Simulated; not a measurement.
# Run report: C₃H₆BF₃O, molecular dynamics (part 1 of 2)

The run: molecular dynamics of C₃H₆BF₃O, SMILES CC(C)=[O+][B-](F)(F)F. Method and program: RKS BLYP-d3bjatm/def2-SVP.

The geometry comes from this level: PBE0-D4/def2-TZVP. Figures and captions count atoms from 1; the log counts them from 0 in places.

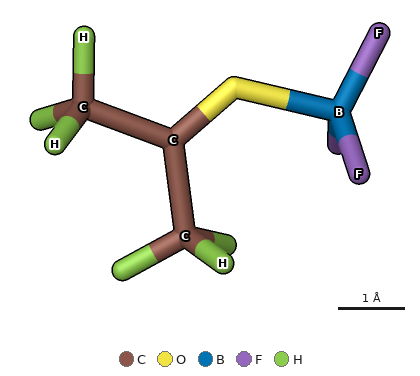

Figure 1. The structure as given in the input (stick view, seen at a tilt).

Results in brief:

| quantity | value |
| --- | --- |
| outcome | finished |
| mean temperature over the second half | 290 K |
| trajectory | 20 steps, 10 fs |
| ensemble | nve |
| temperature in the input | 500 K |
| time step | 0.5 fs |
| potential energy (last step) | −14074.6257 eV |
| mean-field energy (last step) | −14074.0637 eV |
| dispersion energy (last step) | −0.5621 eV |
| SCF solution under orbital rotations (last step) | stable |
| largest force (length of the vector) (last step) | 2.626 eV/Å |
| dipole moment (last step) | 7.67 D |
| hardware | 4 threads of Intel Xeon, 31 GiB of memory available, shared host |
| wall time | 21 s (CPU time 75 s) |
| peak memory | 0.72 GiB |

Notes:

So short a trajectory is not equilibrated.

The input:
```yaml
crystal:
  periodic: [false, false, false]
  atoms:
    - {symbol: C, position_ang: [-0.467698, -1.111356, -0.559754]}
    - {symbol: C, position_ang: [0.381428, -0.197732, 0.244671]}
    - {symbol: C, position_ang: [1.551568, -0.752077, 0.968506]}
    - {symbol: O, position_ang: [0.163193, 1.010911, 0.334291]}
    - {symbol: B, position_ang: [-1.091335, 1.817253, -0.404494]}
    - {symbol: F, position_ang: [-0.860428, 3.095832, -0.049606]}
    - {symbol: F, position_ang: [-0.922665, 1.542465, -1.731122]}
    - {symbol: F, position_ang: [-2.209611, 1.255243, 0.140864]}
    - {symbol: H, position_ang: [-1.519974, -0.929029, -0.335483]}
    - {symbol: H, position_ang: [-0.334345, -0.855232, -1.615177]}
    - {symbol: H, position_ang: [-0.203737, -2.153859, -0.395251]}
    - {symbol: H, position_ang: [1.197906, -1.484473, 1.701113]}
    - {symbol: H, position_ang: [2.116883, 0.033421, 1.464205]}
    - {symbol: H, position_ang: [2.185914, -1.300466, 0.266038]}
basis:
  gaussian: {orbitals: def2-SVP}
hamiltonian: {xc: {name: BLYP}, dispersion: d3bjatm}
md: {timestep: 0.5 fs, n_steps: 20, ensemble: nve, temperature: 500, initial_velocities: maxwell_boltzmann, seed: 116}
```

Launch command:
```bash
dft run in.yaml --threads 4 --pin off --events-out ev --progress --plain --max-ram 11315MiB
```

The program's output:
```
Functional definition: BLYP
  name "BLYP"
  cite "Becke, Phys. Rev. A 38, 3098 (1988) doi:10.1103/PhysRevA.38.3098"
  cite "Lee, Yang & Parr, Phys. Rev. B 37, 785 (1988) doi:10.1103/PhysRevB.37.785"
  parameter beta = 0.0042
  parameter a = 0.04918
  parameter b = 0.132
  parameter c = 0.2533
  parameter d = 0.349
  exchange = b88_x(beta = beta)
  correlation = lyp_c(a = a, b = b, c = c, d = d)
1563 factors; their error is unknown
mean field evaluation 1: about -14061.5876 eV, gradient 8.1e1 eV
mean field evaluation 2: about -14047.0847 eV, gradient 1.2e2 eV
mean field evaluation 4: about -14074.2791 eV, gradient 8.6e0 eV
mean field evaluation 8: about -14074.3389 eV, gradient 2.8e-1 eV
mean field evaluation 16: about -14074.3390 eV, gradient 4.5e-5 eV
mean field -14074.33903003 eV, -517.2224194240 hartree, gradient 4.5e-5 eV, S^2 0.000000; 0 other end points of the search recorded, 0 dependent functions left out
the calculation of the forces begins
reference -14074.33937906 eV, -517.2224322507 hartree; 32, 32 occupied and 110, 110 virtual orbitals, 1563 factors
md step     0: t =     0.00 fs  T =   500.0 K  F+E_penalty+E_count = -14074.91118702 eV  E_kin = 0.775560 eV  conserved = -14074.13562703 eV  (28 SCF iters)
these checks for a lower state are left out or cut short: starts, cluster_reference, orbital_swaps, neighbouring_geometries, increment
1563 factors; their error is unknown
mean field -14074.33379670 eV, -517.2222271026 hartree, gradient 7.2e-6 eV, S^2 0.000000; 0 other end points of the search recorded, 0 dependent functions left out
[... from here on the field's lines of each further geometry are left out, up to the last ...]
md step     1: t =     0.50 fs  T =   496.3 K  F+E_penalty+E_count = -14074.90520109 eV  E_kin = 0.769757 eV  conserved = -14074.13544440 eV  (33 SCF iters, 3 dispersion substeps)
md step     2: t =     1.00 fs  T =   481.6 K  F+E_penalty+E_count = -14074.88202481 eV  E_kin = 0.746974 eV  conserved = -14074.13505058 eV  (33 SCF iters, 3 dispersion substeps)
md step     3: t =     1.50 fs  T =   459.6 K  F+E_penalty+E_count = -14074.84745969 eV  E_kin = 0.712836 eV  conserved = -14074.13462418 eV  (33 SCF iters, 3 dispersion substeps)
md step     4: t =     2.00 fs  T =   434.3 K  F+E_penalty+E_count = -14074.80799302 eV  E_kin = 0.673686 eV  conserved = -14074.13430684 eV  (33 SCF iters, 3 dispersion substeps)
md step     5: t =     2.50 fs  T =   409.0 K  F+E_penalty+E_count = -14074.76861975 eV  E_kin = 0.634473 eV  conserved = -14074.13414641 eV  (33 SCF iters, 3 dispersion substeps)
md step     6: t =     3.00 fs  T =   385.5 K  F+E_penalty+E_count = -14074.73203395 eV  E_kin = 0.597931 eV  conserved = -14074.13410298 eV  (33 SCF iters, 3 dispersion substeps)
md step     7: t =     3.50 fs  T =   364.3 K  F+E_penalty+E_count = -14074.69913170 eV  E_kin = 0.565029 eV  conserved = -14074.13410236 eV  (33 SCF iters, 3 dispersion substeps)
md step     8: t =     4.00 fs  T =   345.5 K  F+E_penalty+E_count = -14074.67005267 eV  E_kin = 0.535957 eV  conserved = -14074.13409600 eV  (33 SCF iters, 3 dispersion substeps)
md step     9: t =     4.50 fs  T =   329.3 K  F+E_penalty+E_count = -14074.64491167 eV  E_kin = 0.510829 eV  conserved = -14074.13408228 eV  (33 SCF iters, 3 dispersion substeps)
md step    10: t =     5.00 fs  T =   315.8 K  F+E_penalty+E_count = -14074.62386779 eV  E_kin = 0.489777 eV  conserved = -14074.13409079 eV  (33 SCF iters, 3 dispersion substeps)
md step    11: t =     5.50 fs  T =   304.7 K  F+E_penalty+E_count = -14074.60674043 eV  E_kin = 0.472593 eV  conserved = -14074.13414756 eV  (33 SCF iters, 3 dispersion substeps)
md step    12: t =     6.00 fs  T =   295.6 K  F+E_penalty+E_count = -14074.59268112 eV  E_kin = 0.458438 eV  conserved = -14074.13424285 eV  (33 SCF iters, 3 dispersion substeps)
md step    13: t =     6.50 fs  T =   287.6 K  F+E_penalty+E_count = -14074.58036368 eV  E_kin = 0.446042 eV  conserved = -14074.13432165 eV  (33 SCF iters, 3 dispersion substeps)
md step    14: t =     7.00 fs  T =   280.1 K  F+E_penalty+E_count = -14074.56882559 eV  E_kin = 0.434521 eV  conserved = -14074.13430435 eV  (33 SCF iters, 3 dispersion substeps)
md step    15: t =     7.50 fs  T =   273.7 K  F+E_penalty+E_count = -14074.55861490 eV  E_kin = 0.424473 eV  conserved = -14074.13414147 eV  (33 SCF iters, 3 dispersion substeps)
md step    16: t =     8.00 fs  T =   269.8 K  F+E_penalty+E_count = -14074.55243454 eV  E_kin = 0.418561 eV  conserved = -14074.13387354 eV  (33 SCF iters, 3 dispersion substeps)
md step    17: t =     8.50 fs  T =   271.3 K  F+E_penalty+E_count = -14074.55443039 eV  E_kin = 0.420785 eV  conserved = -14074.13364539 eV  (30 SCF iters, 3 dispersion substeps)
md step    18: t =     9.00 fs  T =   280.0 K  F+E_penalty+E_count = -14074.56798246 eV  E_kin = 0.434350 eV  conserved = -14074.13363269 eV  (33 SCF iters, 3 dispersion substeps)
md step    19: t =     9.50 fs  T =   296.0 K  F+E_penalty+E_count = -14074.59311849 eV  E_kin = 0.459203 eV  conserved = -14074.13391548 eV  (32 SCF iters, 3 dispersion substeps)
the calculation of the forces begins
reference -14074.06365531 eV, -517.2122995897 hartree; 32, 32 occupied and 110, 110 virtual orbitals, 1563 factors
1563 factors; their error is unknown
mean field evaluation 192: about -14074.0633 eV, gradient 2.1e-2 eV
mean field -14074.06330279 eV, -517.2122866349 hartree, gradient 1.5e-5 eV, S^2 0.000000; 1 other end points of the search recorded, 0 dependent functions left out
the calculation of the forces begins
reference -14074.06365531 eV, -517.2122995897 hartree; 32, 32 occupied and 110, 110 virtual orbitals, 1563 factors
md step    20: t =    10.00 fs  T =   316.5 K  F+E_penalty+E_count = -14074.62538748 eV  E_kin = 0.490986 eV  conserved = -14074.13440099 eV  (30 SCF iters, 3 dispersion substeps)
```

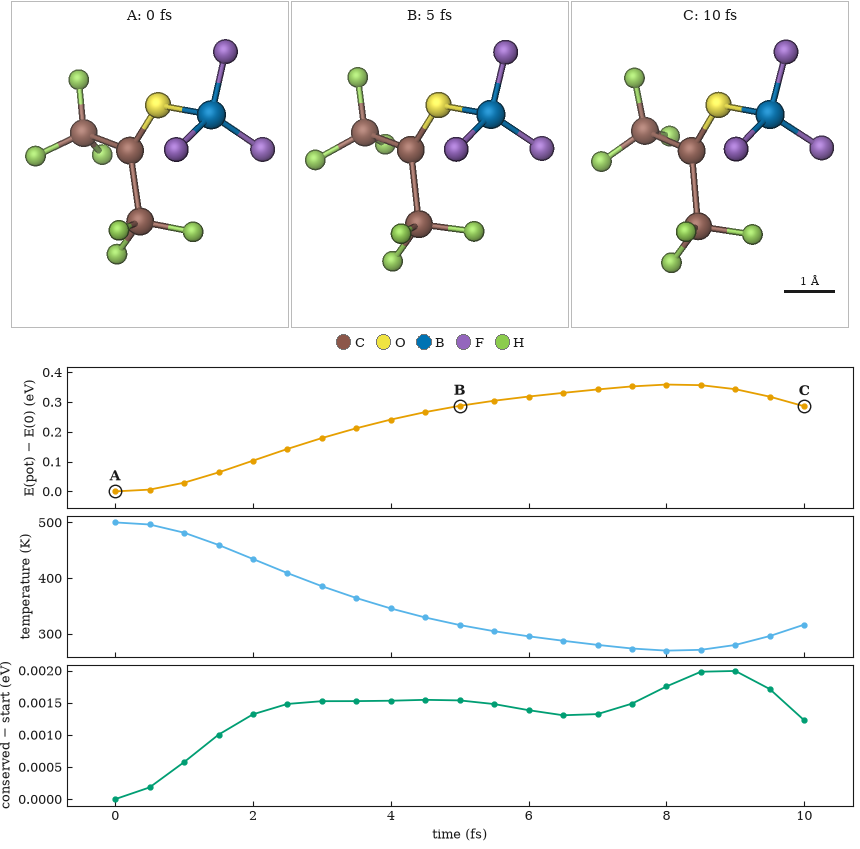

Figure 2. Frames of the molecular dynamics (ball-and-stick, seen at a tilt) above the curves, on which the letters mark them. The trajectory kept here has 21 frames over 10 fs. The temperature starts at 500 K, ranges from 270 to 500 K and averages 290 K over the second half. The potential energy ends 0.286 eV above its first value. The conserved quantity stays within 0.002 eV. After an unweighted best fit of the last frame on the first, the root-mean-square displacement is 0.17 Å, and H12 has moved furthest (0.36 Å).

```
Total energy: -14074.62573999 eV, -517.2329558207 hartree
Atom 0 at    -0.473194    -1.197290    -0.623284 Å, force    -0.202836     1.330916     2.254445 eV/Å
Atom 1 at     0.356564    -0.214927     0.282266 Å, force    -0.340685     0.117556    -2.004474 eV/Å
Atom 2 at     1.550557    -0.715445     0.997775 Å, force    -0.545963     0.384797     1.622360 eV/Å
Atom 3 at     0.149716     1.044427     0.293742 Å, force     0.789004    -2.252197     0.560514 eV/Å
Atom 4 at    -1.061926     1.804726    -0.397389 Å, force    -0.351797     0.260921    -0.756584 eV/Å
Atom 5 at    -0.866619     3.077916    -0.023296 Å, force     0.337970     1.202791     0.136037 eV/Å
Atom 6 at    -0.926311     1.568599    -1.759917 Å, force     0.028341    -0.168528     0.012775 eV/Å
Atom 7 at    -2.177034     1.265094     0.164990 Å, force    -0.882806    -0.760714     0.216578 eV/Å
Atom 8 at    -1.515961    -1.024265    -0.287054 Å, force    -0.166643    -0.288080    -0.005024 eV/Å
Atom 9 at    -0.487367    -0.810779    -1.616833 Å, force     0.198492     0.676094    -1.383828 eV/Å
Atom 10 at    -0.204511    -2.256333    -0.619928 Å, force     0.330163    -0.207962     0.369678 eV/Å
Atom 11 at     1.241623    -1.186262     1.974063 Å, force    -0.096398     0.153051    -0.303350 eV/Å
Atom 12 at     2.172584     0.144090     1.267217 Å, force     0.423971     0.143518     0.025822 eV/Å
Atom 13 at     2.079994    -1.501927     0.487756 Å, force     0.479185    -0.592164    -0.744947 eV/Å
Dipole moment:     0.796371    -1.338050     0.357083 e Å
```

Trajectory as extended XYZ (Å, eV, eV/Å), 15 of the 21 frames kept, from step=0 to step=20:
```
14
Properties=species:S:1:pos:R:3:forces:R:3 step=0 time_fs=0.0 energy=-14074.91119 temperature=500.0
C    -0.4677   -1.1114   -0.5598    0.0024  -0.1628  -0.0176
C     0.3814   -0.1977    0.2447    0.1553  -0.7855  -0.0156
C     1.5516   -0.7521    0.9685    0.0595  -0.0278   0.0224
O     0.1632    1.0109    0.3343    0.0272   1.2213   0.2597
B    -1.0913    1.8173   -0.4045   -0.1371   0.1857  -0.0749
F    -0.8604    3.0958   -0.0496    0.1390   0.6299   0.1922
F    -0.9227    1.5425   -1.7311    0.1310  -0.1829  -0.6092
F    -2.2096    1.2552    0.1409   -0.4965  -0.3301   0.2781
H    -1.5200   -0.9290   -0.3355   -0.5057   0.1188   0.1005
H    -0.3343   -0.8552   -1.6152    0.0166   0.1464  -0.5017
H    -0.2037   -2.1539   -0.3953    0.1035  -0.5365   0.0486
H     1.1979   -1.4845    1.7011   -0.1329  -0.3781   0.3712
H     2.1169    0.0334    1.4642    0.2981   0.3927   0.2607
H     2.1859   -1.3005    0.2660    0.3396  -0.2912  -0.3143
14
Properties=species:S:1:pos:R:3:forces:R:3 step=1 time_fs=0.5 energy=-14074.90520 temperature=496.3
C    -0.4683   -1.1169   -0.5619    0.2679   0.1452  -0.4665
C     0.3819   -0.1974    0.2500   -0.0454  -0.8716  -0.3831
C     1.5484   -0.7498    0.9682    0.4889   0.0781  -0.1315
O     0.1618    1.0128    0.3314    0.0900   1.0789   0.3188
B    -1.0897    1.8166   -0.4026   -0.1193   0.1427  -0.2059
F    -0.8611    3.0935   -0.0486    0.1664   0.7337   0.2185
F    -0.9230    1.5440   -1.7322    0.1255  -0.1760  -0.5596
F    -2.2069    1.2565    0.1416   -0.5706  -0.3824   0.3109
H    -1.5136   -0.9296   -0.3322   -0.6821   0.1049   0.1228
H    -0.3424   -0.8542   -1.6345   -0.0236   0.0671   0.0547
H    -0.2045   -2.1606   -0.4136    0.1230  -0.5605   0.1104
H     1.2076   -1.4631    1.7111   -0.2935  -0.6043   0.6002
H     2.1166    0.0400    1.4565    0.3097   0.3738   0.2192
H     2.1889   -1.3195    0.2770    0.1630  -0.1296  -0.2089
14
Properties=species:S:1:pos:R:3:forces:R:3 step=3 time_fs=1.5 energy=-14074.84746 temperature=459.6
C    -0.4692   -1.1277   -0.5667    0.5949   0.5717  -1.1324
C     0.3827   -0.1971    0.2605   -0.4515  -0.9385  -1.0757
C     1.5424   -0.7451    0.9675    1.3418   0.1390  -0.2404
O     0.1592    1.0171    0.3259    0.2291   0.7241   0.4319
B    -1.0865    1.8155   -0.3988   -0.0841   0.0591  -0.4592
F    -0.8623    3.0892   -0.0466    0.2167   0.9345   0.2662
F    -0.9235    1.5469   -1.7346    0.1128  -0.1611  -0.4582
F    -2.2017    1.2588    0.1431   -0.7144  -0.4815   0.3712
H    -1.5060   -0.9301   -0.3247   -0.8429   0.0463   0.1276
H    -0.3587   -0.8519   -1.6714   -0.0664  -0.0644   0.9734
H    -0.2051   -2.1779   -0.4495    0.1171  -0.4456   0.2051
H     1.2245   -1.4252    1.7359   -0.5068  -0.8539   0.8866
H     2.1181    0.0557    1.4424    0.2663   0.2422   0.0836
H     2.1957   -1.3581    0.2978   -0.2127   0.2284   0.0203
14
Properties=species:S:1:pos:R:3:forces:R:3 step=4 time_fs=2.0 energy=-14074.80799 temperature=434.3
C    -0.4695   -1.1330   -0.5693    0.6367   0.6914  -1.3151
C     0.3831   -0.1973    0.2654   -0.6494  -0.9230  -1.3920
C     1.5398   -0.7427    0.9671    1.7064   0.0740  -0.1356
O     0.1579    1.0194    0.3232    0.3029   0.5179   0.4850
B    -1.0850    1.8149   -0.3971   -0.0679   0.0206  -0.5775
F    -0.8628    3.0872   -0.0456    0.2392   1.0290   0.2869
F    -0.9237    1.5483   -1.7359    0.1060  -0.1540  -0.4079
F    -2.1993    1.2598    0.1440   -0.7824  -0.5276   0.3977
H    -1.5052   -0.9301   -0.3205   -0.8092  -0.0022   0.1059
H    -0.3671   -0.8510   -1.6869   -0.0688  -0.1074   1.2984
H    -0.2050   -2.1883   -0.4668    0.0942  -0.3151   0.2424
H     1.2312   -1.4092    1.7513   -0.5445  -0.8451   0.8922
H     2.1199    0.0645    1.4358    0.2202   0.1436   0.0023
H     2.1986   -1.3768    0.3081   -0.3833   0.3980   0.1172
```
